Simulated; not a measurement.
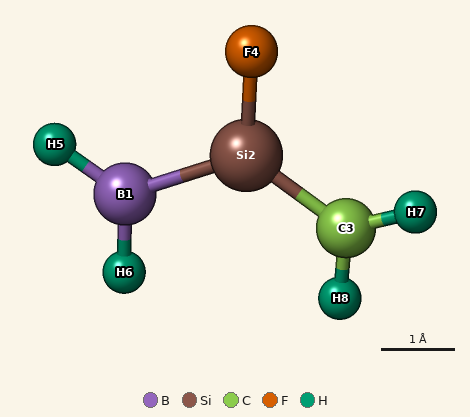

Fig. 1: The structure (ball-and-stick view, seen at a tilt; atoms are numbered from 1 in the order of the input). Bond lengths as drawn: B–H 1.19 Å, B–Si 1.96 Å, C–H 1.08 to 1.09 Å, C–Si 1.71 Å and F–Si 1.60 Å.

## Run report: CH₄BFSi, single-point calculation

The run: single-point calculation of CH₄BFSi. Method and program: RKS B3LYP-D4/def2-TZVPP.

The geometry comes from this level: PBE0-D4/def2-TZVP.

## Input file
```yaml
crystal:
  periodic: [false, false, false]
  atoms:
    - {symbol: B, position_ang: [-0.782324, 1.369566, -0.516608]}
    - {symbol: Si, position_ang: [-0.065317, -0.450723, -0.430047]}
    - {symbol: C, position_ang: [0.854648, -1.017090, 0.892473]}
    - {symbol: F, position_ang: [-0.360112, -1.434699, -1.652238]}
    - {symbol: H, position_ang: [-1.425722, 1.785578, -1.428840]}
    - {symbol: H, position_ang: [-0.539695, 2.072473, 0.416821]}
    - {symbol: H, position_ang: [1.283452, -2.004577, 1.013172]}
    - {symbol: H, position_ang: [1.035070, -0.320528, 1.705267]}
basis:
  gaussian: {orbitals: def2-TZVPP}
hamiltonian: {xc: {name: B3LYP}, dispersion: d4}
```

Run on 2 threads of Arm Neoverse V2, 23 GiB of memory available, shared host.

Command:
```bash
dft run in.yaml --threads 2 --pin off --events-out ev --progress --plain --max-ram 4352MiB
```

## The program's output
```
Functional definition: B3LYP
  name "B3LYP"
  cite "Stephens, Devlin, Chabalowski & Frisch, J. Phys. Chem. 98, 11623 (1994) doi:10.1021/j100096a001"
  cite "Becke, Phys. Rev. A 38, 3098 (1988) doi:10.1103/PhysRevA.38.3098"
  cite "Lee, Yang & Parr, Phys. Rev. B 37, 785 (1988) doi:10.1103/PhysRevB.37.785"
  cite "Vosko, Wilk & Nusair, Can. J. Phys. 58, 1200 (1980) doi:10.1139/p80-159"
  parameter a0 = 0.2
  parameter ax = 0.72
  parameter ac = 0.81
  exchange = (1 - a0 - ax)*slater_x + ax*b88_x + a0*exact_x
  correlation = (1 - ac)*vwn_rpa_c + ac*lyp_c
1032 factors; their error is unknown
mean field evaluation 1: about -12363.8854 eV, gradient 7.0e1 eV
mean field evaluation 2: about -12339.6033 eV, gradient 1.0e2 eV
mean field evaluation 4: about -12374.9427 eV, gradient 1.2e1 eV
mean field evaluation 8: about -12375.3172 eV, gradient 2.5e-1 eV
mean field evaluation 16: about -12375.3281 eV, gradient 1.1e-4 eV
mean field -12375.32813749 eV, -454.7849207540 hartree, gradient 2.5e-5 eV, S^2 0.000000; 0 other end points of the search recorded, 0 dependent functions left out
reference -12375.32839659 eV, -454.7849302758 hartree; 19, 19 occupied and 172, 172 virtual orbitals, 1032 factors
Total energy: -12375.56466515 eV, -454.7936129851 hartree
```

## Key numbers

```csv
quantity,value
outcome,converged
total energy,−12375.5647 eV
mean-field energy,−12375.3284 eV
dispersion energy,−0.2363 eV
SCF solution under orbital rotations,stable
wall time,2.3 s (CPU time 4.3 s)
peak memory,0.38 GiB
```
